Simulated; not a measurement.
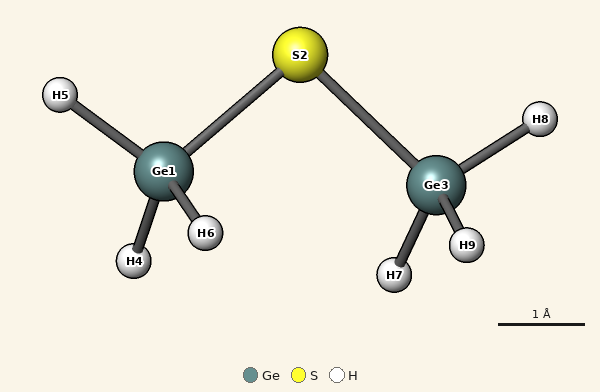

Figure 1. The input geometry (ball-and-stick view, seen at a tilt; atoms are numbered from 1 in the order of the input). Sticks mark near contacts. Bond lengths as drawn: Ge–H 1.53 to 1.54 Å and Ge–S 2.22 Å.

**Ge2H6S: molecular dynamics (part 1 of 2)**

- system: Ge2H6S, SMILES [GeH3][S][GeH3]
- method: RKS revPBE/6-31G*

The geometry comes from this level: PBE0-D4/def2-TZVP. Figures and captions count atoms from 1; the log counts them from 0 in places.

### Input
```yaml
crystal:
  periodic: [false, false, false]
  atoms:
    - {symbol: Ge, position_ang: [-0.832203, 0.755761, -1.242996]}
    - {symbol: S, position_ang: [1.255318, 0.669085, -0.488252]}
    - {symbol: Ge, position_ang: [0.927317, -0.725156, 1.209806]}
    - {symbol: H, position_ang: [-1.295809, -0.649276, -1.661945]}
    - {symbol: H, position_ang: [-0.806060, 1.701838, -2.449022]}
    - {symbol: H, position_ang: [-1.763520, 1.296972, -0.145534]}
    - {symbol: H, position_ang: [0.374867, -2.062503, 0.689244]}
    - {symbol: H, position_ang: [2.299049, -0.921807, 1.865493]}
    - {symbol: H, position_ang: [-0.070261, -0.111314, 2.206106]}
basis:
  gaussian: {orbitals: "6-31G*"}
hamiltonian: {xc: {name: revPBE}}
md: {timestep: 0.5 fs, n_steps: 20, ensemble: nvt_langevin, temperature: 1000, initial_velocities: maxwell_boltzmann, friction: 0.01, seed: 757}
```

Machine: 4 threads of Arm Neoverse V1, 23 GiB of memory available, shared host.

Command:
```bash
dft run in.yaml --threads 4 --pin off --events-out ev --progress --plain --max-ram 10444MiB
```

### The program's output
```
Functional definition: revPBE
  name "revPBE"
  cite "Zhang & Yang, Phys. Rev. Lett. 80, 890 (1998) doi:10.1103/PhysRevLett.80.890"
  cite "Perdew, Burke & Ernzerhof, Phys. Rev. Lett. 77, 3865 (1996) doi:10.1103/PhysRevLett.77.3865"
  parameter kappa = 1.245
  parameter beta = 0.06672455060314922
  exchange = pbe_x(kappa = kappa, mu = beta*pi^2/3)
  correlation = pbe_c(beta = beta)
1208 factors; their error is unknown
mean field evaluation 1: about -123942.5674 eV, gradient 2.9e1 eV
mean field evaluation 2: about -123941.8719 eV, gradient 3.8e1 eV
mean field evaluation 4: about -123943.8888 eV, gradient 1.9e0 eV
mean field evaluation 8: about -123943.9023 eV, gradient 7.7e-2 eV
mean field evaluation 16: about -123943.8732 eV, gradient 5.9e-5 eV
mean field -123943.87323721 eV, -4554.8533292928 hartree, gradient 5.9e-5 eV, S^2 0.000000; 0 other end points of the search recorded, 0 dependent functions left out
the calculation of the forces begins
reference -123943.87329446 eV, -4554.8533313965 hartree; 43, 43 occupied and 58, 58 virtual orbitals, 1208 factors
md step     0: t =     0.00 fs  T =   888.9 K  F+E_penalty+E_count = -123943.87323721 eV  E_kin = 1.034080 eV  (25 SCF iters)
these checks for a lower state are left out or cut short: starts, cluster_reference, orbital_swaps, neighbouring_geometries, increment
1208 factors; their error is unknown
mean field -123943.85494948 eV, -4554.8526572310 hartree, gradient 1.2e-5 eV, S^2 0.000000; 0 other end points of the search recorded, 0 dependent functions left out
[... from here on the field's lines of each further geometry are left out, up to the last ...]
md step     1: t =     0.50 fs  T =   864.2 K  F+E_penalty+E_count = -123943.85494948 eV  E_kin = 1.005401 eV  (26 SCF iters)
md step     2: t =     1.00 fs  T =   769.9 K  F+E_penalty+E_count = -123943.81908597 eV  E_kin = 0.895605 eV  (27 SCF iters)
md step     3: t =     1.50 fs  T =   705.4 K  F+E_penalty+E_count = -123943.77031261 eV  E_kin = 0.820636 eV  (26 SCF iters)
md step     4: t =     2.00 fs  T =   604.5 K  F+E_penalty+E_count = -123943.71777141 eV  E_kin = 0.703262 eV  (27 SCF iters)
md step     5: t =     2.50 fs  T =   578.1 K  F+E_penalty+E_count = -123943.67152250 eV  E_kin = 0.672479 eV  (27 SCF iters)
md step     6: t =     3.00 fs  T =   594.2 K  F+E_penalty+E_count = -123943.63225304 eV  E_kin = 0.691282 eV  (27 SCF iters)
md step     7: t =     3.50 fs  T =   596.8 K  F+E_penalty+E_count = -123943.60280144 eV  E_kin = 0.694325 eV  (28 SCF iters)
md step     8: t =     4.00 fs  T =   563.9 K  F+E_penalty+E_count = -123943.58008926 eV  E_kin = 0.656031 eV  (27 SCF iters)
md step     9: t =     4.50 fs  T =   541.2 K  F+E_penalty+E_count = -123943.56158005 eV  E_kin = 0.629626 eV  (27 SCF iters)
md step    10: t =     5.00 fs  T =   488.7 K  F+E_penalty+E_count = -123943.54782263 eV  E_kin = 0.568482 eV  (27 SCF iters)
md step    11: t =     5.50 fs  T =   491.8 K  F+E_penalty+E_count = -123943.53724215 eV  E_kin = 0.572102 eV  (28 SCF iters)
md step    12: t =     6.00 fs  T =   520.9 K  F+E_penalty+E_count = -123943.52359473 eV  E_kin = 0.606039 eV  (28 SCF iters)
md step    13: t =     6.50 fs  T =   532.5 K  F+E_penalty+E_count = -123943.50354817 eV  E_kin = 0.619495 eV  (28 SCF iters)
md step    14: t =     7.00 fs  T =   501.1 K  F+E_penalty+E_count = -123943.48113846 eV  E_kin = 0.582942 eV  (27 SCF iters)
md step    15: t =     7.50 fs  T =   453.9 K  F+E_penalty+E_count = -123943.45586300 eV  E_kin = 0.528070 eV  (27 SCF iters)
md step    16: t =     8.00 fs  T =   426.2 K  F+E_penalty+E_count = -123943.42997745 eV  E_kin = 0.495804 eV  (26 SCF iters)
md step    17: t =     8.50 fs  T =   427.8 K  F+E_penalty+E_count = -123943.40275562 eV  E_kin = 0.497675 eV  (27 SCF iters)
md step    18: t =     9.00 fs  T =   390.1 K  F+E_penalty+E_count = -123943.37260937 eV  E_kin = 0.453848 eV  (27 SCF iters)
md step    19: t =     9.50 fs  T =   339.6 K  F+E_penalty+E_count = -123943.34153256 eV  E_kin = 0.395018 eV  (27 SCF iters)
the calculation of the forces begins
reference -123943.31267876 eV, -4554.8327291498 hartree; 43, 43 occupied and 58, 58 virtual orbitals, 1208 factors
1208 factors; their error is unknown
mean field evaluation 192: about -123943.3126 eV, gradient 2.0e-4 eV
mean field -123943.31262199 eV, -4554.8327270634 hartree, gradient 1.1e-5 eV, S^2 0.000000; 1 other end points of the search recorded, 0 dependent functions left out
the calculation of the forces begins
reference -123943.31267876 eV, -4554.8327291498 hartree; 43, 43 occupied and 58, 58 virtual orbitals, 1208 factors
md step    20: t =    10.00 fs  T =   298.1 K  F+E_penalty+E_count = -123943.31262199 eV  E_kin = 0.346776 eV  (27 SCF iters)
```

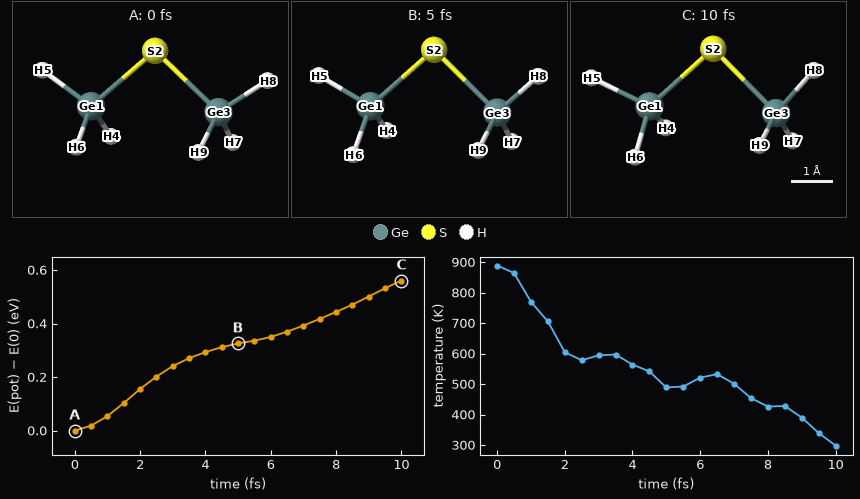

Figure 2. Frames of the molecular dynamics (ball-and-stick, seen at a tilt) above the curves, on which the letters mark them. The trajectory kept here has 21 frames over 10 fs. The temperature starts at 889 K, ranges from 298 to 889 K and averages 443 K over the second half. The potential energy ends 0.561 eV above its first value. After an unweighted best fit of the last frame on the first, the root-mean-square displacement is 0.22 Å.

```
Total energy: -123943.31267876 eV, -4554.8327291498 hartree
Atom 0 at    -0.830986     0.755146    -1.213730 Å, force    -0.968822    -0.242596    -1.809040 eV/Å
Atom 1 at     1.304182     0.649649    -0.547858 Å, force    -0.414477     0.180077     0.009377 eV/Å
Atom 2 at     0.911730    -0.712487     1.219909 Å, force     1.351436     0.921633     0.629585 eV/Å
Atom 3 at    -1.232062    -0.658526    -1.920293 Å, force     0.249170     0.681732     0.512486 eV/Å
Atom 4 at    -1.078471     1.837928    -2.396166 Å, force     0.441325    -0.460212     0.642107 eV/Å
Atom 5 at    -1.960073     1.085311    -0.191698 Å, force     0.262080    -0.042357     0.349523 eV/Å
Atom 6 at     0.397200    -2.121394     0.665411 Å, force     0.229688     0.547286     0.596081 eV/Å
Atom 7 at     2.402580    -0.433240     1.836817 Å, force    -0.705140    -0.994016    -0.395115 eV/Å
Atom 8 at     0.188014     0.116488     2.370749 Å, force    -0.445260    -0.591547    -0.535005 eV/Å
Dipole moment:    -0.198021    -0.239538     0.247098 e Å
```

### Trajectory as extended XYZ (Å, eV, eV/Å), 21 frames, from step=0 to step=20
```
9
Properties=species:S:1:pos:R:3:forces:R:3 step=0 time_fs=0.0 energy=-123943.87324 temperature=888.9
Ge   -0.8322    0.7558   -1.2430   -0.1798  -0.0070  -0.0461
S     1.2553    0.6691   -0.4883    0.5658   0.3059  -0.2212
Ge    0.9273   -0.7252    1.2098   -0.0493  -0.1168   0.1358
H    -1.2958   -0.6493   -1.6619   -0.1160  -0.2701  -0.1019
H    -0.8061    1.7018   -2.4490    0.0050   0.1903  -0.2426
H    -1.7635    1.2970   -0.1455   -0.2088   0.1163   0.1992
H     0.3749   -2.0625    0.6892   -0.1019  -0.2833  -0.0781
H     2.2990   -0.9218    1.8655    0.2757  -0.0396   0.1322
H    -0.0703   -0.1113    2.2061   -0.1908   0.1042   0.2227
9
Properties=species:S:1:pos:R:3:forces:R:3 step=1 time_fs=0.5 energy=-123943.85495 temperature=864.2
Ge   -0.8314    0.7555   -1.2414   -0.2233   0.1489   0.2754
S     1.2570    0.6664   -0.4925    0.5229   0.3115  -0.1978
Ge    0.9261   -0.7247    1.2099   -0.3178   0.1336   0.2324
H    -1.2860   -0.6299   -1.6679   -0.2022  -0.5809  -0.1795
H    -0.8207    1.6935   -2.4345    0.0310   0.3767  -0.4512
H    -1.7879    1.2869   -0.1497   -0.0950   0.0757   0.1394
H     0.3776   -2.0591    0.6888   -0.1250  -0.3316  -0.0681
H     2.2927   -0.8897    1.8572    0.4658  -0.1110   0.2191
H    -0.0655   -0.0927    2.2257   -0.0565  -0.0228   0.0302
9
Properties=species:S:1:pos:R:3:forces:R:3 step=2 time_fs=1.0 energy=-123943.81909 temperature=769.9
Ge   -0.8308    0.7551   -1.2398   -0.2709   0.3071   0.5827
S     1.2587    0.6641   -0.4969    0.4796   0.3101  -0.1689
Ge    0.9250   -0.7244    1.2101   -0.5765   0.3712   0.3242
H    -1.2766   -0.6130   -1.6740   -0.2831  -0.8739  -0.2567
H    -0.8350    1.6866   -2.4218    0.0502   0.5459  -0.6362
H    -1.8115    1.2771   -0.1524    0.0243   0.0325   0.0712
H     0.3796   -2.0566    0.6888   -0.1424  -0.3689  -0.0556
H     2.2860   -0.8585    1.8507    0.6524  -0.1748   0.2997
H    -0.0601   -0.0740    2.2464    0.0663  -0.1493  -0.1606
9
Properties=species:S:1:pos:R:3:forces:R:3 step=3 time_fs=1.5 energy=-123943.77031 temperature=705.4
Ge   -0.8305    0.7549   -1.2383   -0.3101   0.4909   0.8529
S     1.2605    0.6621   -0.5015    0.4352   0.3013  -0.1377
Ge    0.9240   -0.7240    1.2103   -0.8183   0.5749   0.3935
H    -1.2687   -0.5967   -1.6811   -0.3618  -1.1577  -0.3341
H    -0.8475    1.6817   -2.4115    0.0640   0.6839  -0.7803
H    -1.8329    1.2698   -0.1542    0.1404  -0.0114   0.0022
H     0.3807   -2.0554    0.6889   -0.1494  -0.3852  -0.0368
H     2.2787   -0.8283    1.8464    0.8353  -0.2310   0.3745
H    -0.0539   -0.0555    2.2663    0.1648  -0.2656  -0.3344
9
Properties=species:S:1:pos:R:3:forces:R:3 step=4 time_fs=2.0 energy=-123943.71777 temperature=604.5
Ge   -0.8303    0.7546   -1.2369   -0.3364   0.6826   1.0521
S     1.2625    0.6608   -0.5060    0.3888   0.2885  -0.1076
Ge    0.9232   -0.7235    1.2108   -1.0031   0.7252   0.4419
H    -1.2625   -0.5822   -1.6888   -0.4306  -1.4128  -0.4068
H    -0.8597    1.6791   -2.4042    0.0762   0.7791  -0.8716
H    -1.8521    1.2637   -0.1569    0.2395  -0.0478  -0.0492
H     0.3819   -2.0560    0.6879   -0.1432  -0.3677  -0.0044
H     2.2728   -0.7993    1.8447    0.9786  -0.2780   0.4275
H    -0.0452   -0.0366    2.2851    0.2303  -0.3690  -0.4818
9
Properties=species:S:1:pos:R:3:forces:R:3 step=5 time_fs=2.5 energy=-123943.67152 temperature=578.1
Ge   -0.8301    0.7543   -1.2357   -0.3595   0.8443   1.1708
S     1.2647    0.6596   -0.5100    0.3406   0.2761  -0.0841
Ge    0.9225   -0.7227    1.2114   -1.1100   0.8019   0.4851
H    -1.2585   -0.5703   -1.6978   -0.4784  -1.6062  -0.4639
H    -0.8727    1.6784   -2.3995    0.0885   0.8332  -0.9113
H    -1.8686    1.2570   -0.1596    0.3183  -0.0741  -0.0820
H     0.3815   -2.0592    0.6852   -0.1141  -0.2970   0.0496
H     2.2705   -0.7716    1.8448    1.0439  -0.3177   0.4424
H    -0.0342   -0.0180    2.3031    0.2706  -0.4605  -0.6067
9
Properties=species:S:1:pos:R:3:forces:R:3 step=6 time_fs=3.0 energy=-123943.63225 temperature=594.2
Ge   -0.8300    0.7540   -1.2343   -0.3878   0.9660   1.2209
S     1.2673    0.6582   -0.5136    0.2885   0.2683  -0.0703
Ge    0.9218   -0.7218    1.2121   -1.1628   0.8247   0.5230
H    -1.2549   -0.5615   -1.7087   -0.5043  -1.7278  -0.5011
H    -0.8865    1.6801   -2.3961    0.1013   0.8517  -0.9062
H    -1.8829    1.2495   -0.1615    0.3851  -0.0967  -0.1064
H     0.3794   -2.0645    0.6808   -0.0663  -0.1847   0.1219
H     2.2711   -0.7437    1.8449    1.0536  -0.3568   0.4321
H    -0.0216    0.0010    2.3200    0.2927  -0.5448  -0.7139
```

The run behind this (9 atoms in its input) took 25 s of wall time on 4 threads of Arm Neoverse V1. The machine was shared, so the time is rough. The program was a development build.
